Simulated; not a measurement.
**Si: single-point calculation**

System: Si (16 atoms in the cell).
Method: DFT PBE, scalar-relativistic, plane waves, PAW, no spin polarisation.

The structure derives from a Materials Project entry. It belongs to a series of runs on one base structure; here: the perfect crystal in a cell of 16 atoms. Figures and captions count atoms from 1; the log counts them from 0 in places.

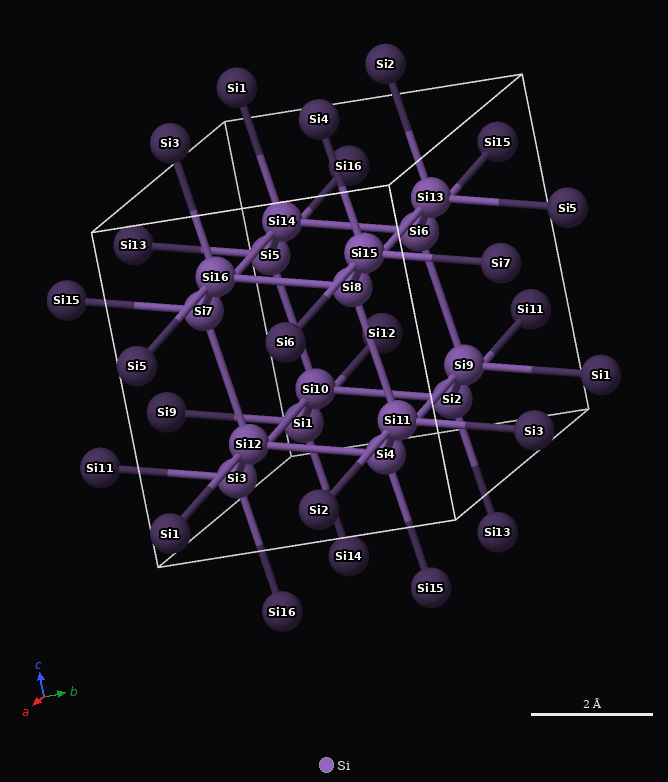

*The structure (ball-and-stick view of the cell of the calculation, seen slightly off an axis; neighbours outside the cell are drawn fainter; atoms are numbered from 1 in the order of the input).*

### The input
```yaml
crystal:
  lattice:
    - [0.0, 5.4700937659, -5.4700937659]
    - [5.4700937659, 5.4700937659, 0.0]
    - [5.4700937659, 0.0, -5.4700937659]
  atoms:
    - { symbol: Si, position: [0.125, 0.125, 0.125] }
    - { symbol: Si, position: [0.125, 0.625, 0.125] }
    - { symbol: Si, position: [0.625, 0.125, 0.125] }
    - { symbol: Si, position: [0.625, 0.625, 0.125] }
    - { symbol: Si, position: [0.125, 0.125, 0.625] }
    - { symbol: Si, position: [0.125, 0.625, 0.625] }
    - { symbol: Si, position: [0.625, 0.125, 0.625] }
    - { symbol: Si, position: [0.625, 0.625, 0.625] }
    - { symbol: Si, position: [0.25, 0.75, 0.25] }
    - { symbol: Si, position: [0.25, 0.25, 0.25] }
    - { symbol: Si, position: [0.75, 0.75, 0.25] }
    - { symbol: Si, position: [0.75, 0.25, 0.25] }
    - { symbol: Si, position: [0.25, 0.75, 0.75] }
    - { symbol: Si, position: [0.25, 0.25, 0.75] }
    - { symbol: Si, position: [0.75, 0.75, 0.75] }
    - { symbol: Si, position: [0.75, 0.25, 0.75] }
basis:
  ecutwfc: 420
  xc_grid: 2
kpoints:
  mp_grid: { grid: [2, 2, 2], shift: [0.0, 0.0, 0.0] }
hamiltonian:
  xc: pbe
scf:
  occupations: { method: gaussian, width: 0.01 }
output:
  forces: true
  stress: true
  eigenvalues: true
```

Machine: 4 threads of AMD EPYC (Zen 3), 189 GiB of memory available, shared host.

Launched with:
```bash
dft run input.yaml --threads 4 --pin off --max-ram 8192MiB --backend cpu --events-out ev --progress --plain --runs-dir out
```

### The program's output
```
Engine: dft, x86_64-unknown-linux-gnu
Pseudopotentials: kind: paw
Pseudopotential: Si, paw, valence charge 4, recommended cutoff 420 eV (normal), Si.paw
Functional definition: PBE
  parameter kappa = 0.804
  parameter beta = 0.06672455060314922
  exchange = pbe_x(kappa = kappa, mu = beta*pi^2/3)
  correlation = pbe_c(beta = beta)
Crystal: 16 atoms, lattice volume = 327.351 Å³
Basis set: ecut = 420 eV, 6375 PW (Γ), exchange–correlation on 108×108×108 points (8 copies of the dense FFT grid, shifted against one another)
Bands: 48, of which v1, the nominal top of the filled ones, is band 32 counted from 1 (31 counted from 0)
Symmetry: 384 space group operations
Space group: Fd-3m (ITA 227), of the structure as read, at distance tolerance 6.9e-5 Å
k-points: 3 of 8
Non-local potential: Si, projectors of the file, l = 0: 2, l = 1: 2, l = 2: 2
PAW form: soft (Blöchl's): semilocal exchange-correlation on the pseudo side does not see the compensation charge
PAW one-centre angular grid: Si, 110 points (default); XC on 64 Gauss nodes
Initial density: superposition of atomic densities (neutral atoms: chi_scale 0, normalization atom), corrected by the library's trained network
Initial wavefunctions: pseudopotential atomic-orbital guess
Functional: x = pbe(κ = 0.804, μ = 0.2195149727645171), c = pbe(β = 0.06672455060314922)
SCF iter   1: F=—  HF=-10171.484893 eV  |F-HF|=—  |Δ(HF+E_count)|=         —  Δρ=1.45e-3  dr2=1.12e-2  ethr=1.77e-3  ⟨swp⟩=7.0  Hψ=660  notcnv=0  defer=2
preconditioner: auto → Resta (q_TF=auto, 2.079 Å⁻¹)  ε∞=5.3  [insulator: Δε(μ)=0.749 eV  Ē_g=7.930 eV  σ=0.010 eV  W_gap=1.00  n_scr=58 (ndim 8)  ℏωp=16.4 eV  f_vac=0.000  D(μ)=0.00/eV (n_scr^D=0)  ε∞_Penn≈5.3]
SCF iter   2: F=—  HF=-10171.484464 eV  |F-HF|=—  |Δ(HF+E_count)|=   4.29e-4  Δρ=9.58e-4  dr2=5.21e-3  ethr=1.75e-5  ⟨swp⟩=2.7  Hψ=277  notcnv=0  defer=22
SCF iter   3: F=—  HF=-10171.483896 eV  |F-HF|=—  |Δ(HF+E_count)|=   5.68e-4  Δρ=2.97e-4  dr2=2.11e-4  ethr=8.15e-6  ⟨swp⟩=2.3  Hψ=283  notcnv=0  defer=4
automatic band count: iteration 3 solves 42 bands in place of 48: the levels show a gap, and the empty bands left out lie too high to hold charge; the band table lists the bands solved (type scf.n_extra_bands for more)
SCF iter   4: F=—  HF=-10171.483909 eV  |F-HF|=—  |Δ(HF+E_count)|=   1.26e-5  Δρ=5.43e-5  dr2=1.21e-5  ethr=3.30e-7  ⟨swp⟩=2.3  Hψ=204  notcnv=0  defer=4
SCF iter   5: F=—  HF=-10171.483856 eV  |F-HF|=—  |Δ(HF+E_count)|=   5.24e-5  Δρ=1.04e-5  dr2=6.52e-7  ethr=1.89e-8  ⟨swp⟩=2.3  Hψ=204  notcnv=0  defer=4
SCF iter   6: F=-10171.483857 eV  HF=-10171.483857 eV  |F-HF|=7.72e-9  |Δ(HF+E_count)|=   9.71e-7  Δρ=1.85e-6  dr2=1.84e-8  ethr=1.56e-10  ⟨swp⟩=12.7  Hψ=689  notcnv=0
SCF 1 converged in 6 iterations: F = -10171.483857 eV  dr2 = 1.84e-8
  greatest PAW one-centre occupation: 0.624 electrons in one spin orbital (limit 2), on the Si atom at site 15 (counted from 0), in its partial waves of l = 0
```

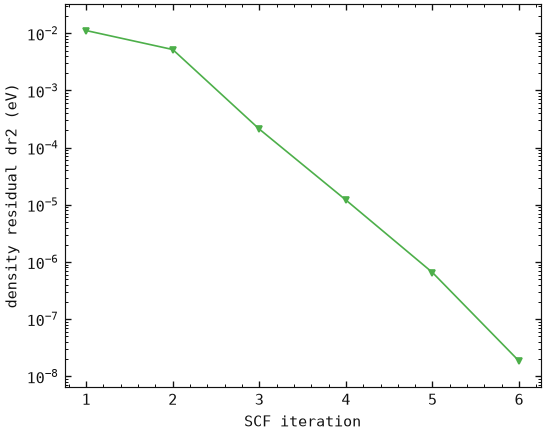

*Convergence of the self-consistent field: density residual dr2 against the SCF iteration.*

The residual falls at every step.

```
SCF converged after 6 iterations
Free energy (F): -10171.483857 eV
Harris-Foulkes:  -10171.483857 eV  (|F-HF|=7.72e-9)
Internal energy: -10171.483857 eV  (E = F + TS)
E sigma→0 (E₀):  -10171.483857 eV
Fermi energy:    6.414276 eV
--- Per-component energies (eV) ---
  E_band       = 67.949486
  E_kinetic    = 646.017375
  E_local      = -452.957464  (includes V_loc(G=0)·N_el)
  E_nonlocal   = 413.037595
  E_hartree    = 123.990384
  E_xc         = -881.239004
  E_vxc        = -745.743788  (∫ρ·V_xc dr)
  E_paw        = -8205.244814  (= ΣΔE_a)
  E_vpaw       = -40.382538  (= ΣTr[D̂ρ^β])
  E_aug_tail   = 0.000100  (compensation charges beyond the density's cutoff)
  E_ewald      = -1815.088028
  E_smearing   = -0.000000  (= −TS)
  E_closure    = -0.000000  (closes the sum)
  Σ components = -10171.483857   (vs F -10171.483857, Δ=0.00e0)
--- Forces (eV/Å), atoms counted from 1 ---
  atom   1  Si     0.00000000    -0.00000000    -0.00000000
  atom   2  Si     0.00000000    -0.00000000    -0.00000000
  atom   3  Si     0.00000000    -0.00000000    -0.00000000
  atom   4  Si     0.00000000    -0.00000000    -0.00000000
  atom   5  Si    -0.00000000     0.00000000    -0.00000000
  atom   6  Si    -0.00000000    -0.00000000    -0.00000000
  atom   7  Si     0.00000000    -0.00000000    -0.00000000
  atom   8  Si    -0.00000000    -0.00000000    -0.00000000
  atom   9  Si    -0.00000000     0.00000000     0.00000000
  atom  10  Si    -0.00000000     0.00000000     0.00000000
  atom  11  Si    -0.00000000     0.00000000     0.00000000
  atom  12  Si    -0.00000000     0.00000000     0.00000000
  atom  13  Si    -0.00000000     0.00000000     0.00000000
  atom  14  Si    -0.00000000     0.00000000     0.00000000
  atom  15  Si    -0.00000000     0.00000000     0.00000000
  atom  16  Si    -0.00000000     0.00000000     0.00000000
  max |Σ_I F_I| component: 5.59e-16 eV/Å
--- Stress (GPa, compression-positive) ---
        0.581696       0.000000      -0.000000
       -0.000000       0.581696      -0.000000
        0.000000       0.000000       0.581696
  P = ⅓ Tr σ = 0.5817 GPa (5.817 kbar)
--- Band table (eV) ---
  k-point 0: bands = ["-5.7746", "-3.4951", "-3.4951", "-3.4951", "-3.4951", "-1.7054", "-1.7054", "-1.7054", "-1.7054", "-1.7054", "-1.7054", "-0.8305", "-0.8305", "-0.8305", "-0.8305", "3.2432", "3.2432", "3.2432", "3.2432", "3.2432", "3.2432", "4.8634", "4.8634", "4.8634", "4.8634", "4.8634", "4.8634", "4.8634", "4.8634", "6.0471", "6.0471", "6.0471", "6.7815", "6.7815", "6.7815", "6.7815", "6.7815", "6.7815", "7.4998", "7.4998", "7.4998", "7.4998"]
  k-point 1: bands = ["-4.9897", "-4.9897", "-3.1100", "-3.1100", "-3.1100", "-3.1100", "-3.1100", "-3.1100", "-0.2831", "-0.2831", "-0.2831", "-0.2831", "-0.2831", "-0.2831", "2.1534", "2.1534", "2.5742", "2.5742", "2.5742", "2.5742", "2.5742", "2.5742", "3.8789", "3.8789", "3.8789", "3.8789", "3.8789", "3.8789", "5.2978", "5.2978", "5.2978", "5.2978", "7.5710", "7.5710", "7.5710", "7.5710", "7.5710", "7.5710", "7.9908", "7.9908", "9.5163", "9.5163"]
  k-point 2: bands = ["-4.7120", "-4.7120", "-3.7702", "-3.7702", "-3.7702", "-3.7702", "-1.5504", "-1.5504", "-1.5504", "-1.5504", "0.6016", "0.6016", "0.6016", "0.6016", "2.2743", "2.2743", "2.2743", "2.2743", "2.3667", "2.3667", "2.3667", "2.3667", "2.5245", "2.5245", "4.1903", "4.1903", "4.1903", "4.1903", "4.7388", "4.7388", "4.7388", "4.7388", "7.1804", "7.1804", "8.4656", "8.4656", "8.4656", "8.4656", "9.1632", "9.1632", "10.3063", "10.3063"]
```

### Summary

```csv
quantity,value
outcome,converged
space group (tolerance 0.01 Å),Fd-3m (227)
electrons treated,64
free energy,−10171.4839 eV
Fermi energy,6.414 eV
gap on the k-point mesh,0.73 eV
pressure,0.58 GPa
largest force (length of the vector),under 0.001 eV/Å
wall time,2.6 s (CPU time 7.6 s)
peak memory,0.62 GiB
```
